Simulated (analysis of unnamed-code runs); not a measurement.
# H_i in Li₂O: formation energy and charge states

An H interstitial, placed at a bond centre next to O (H_i) in Li₂O (Fm3̄m), in a supercell of 81 atoms. The total energies were computed with PBEsol in GPAW. Formation energies are given with chemical potentials of the pure elements. Each straight piece belongs to one charge state, whose charge is the slope; dots mark the transition levels.

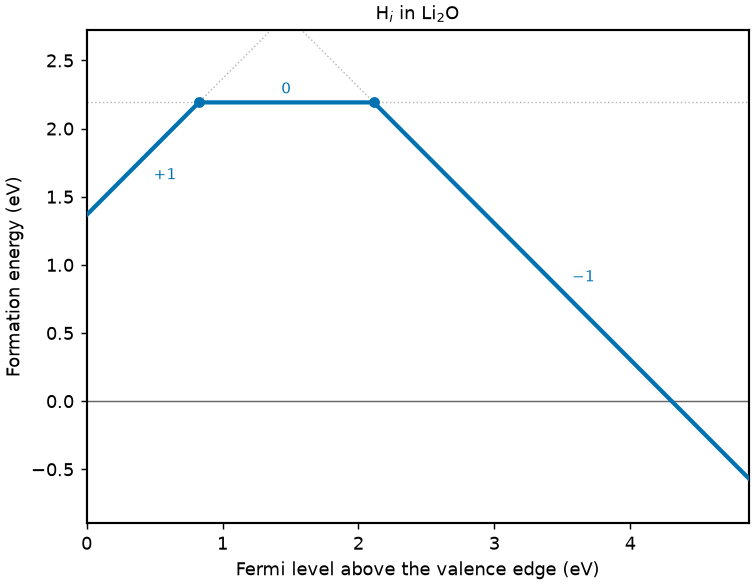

As the Fermi level rises through the gap, the lowest state goes +1 → 0 → −1. The transition levels are ε(+1/0) = 0.83 eV and ε(0/−1) = 2.11 eV above the valence edge. The formation energy is negative above about 4.3 eV; the crystal would take up the defect until the Fermi level leaves that range.

Charge states from +1 to −1 were run. Only this site was run; in some charge states another one may be lower. The corrections for finite cell size reach 0.27 eV. PBEsol gives a gap of 4.87 eV, probably less than the measured one, and it can misplace deep levels by an eV or more. The chemical potential of H is that of the pure element; where a compound with the host's elements holds it more firmly, the true limit is lower, which raises all these energies alike and leaves the levels alone.

Measured cost of this study's runs, whether or not they are used above (GPAW, relaxation, PBEsol, Li54HO27, 82 atoms, cutoff 550 eV), all on 4 MPI ranks of Arm Neoverse V2, shared host:

| charge | wall time |
| --- | --- |
| -1 | 25 min |
| +1 | 9.9 min |
| 0 | 7.1 min |
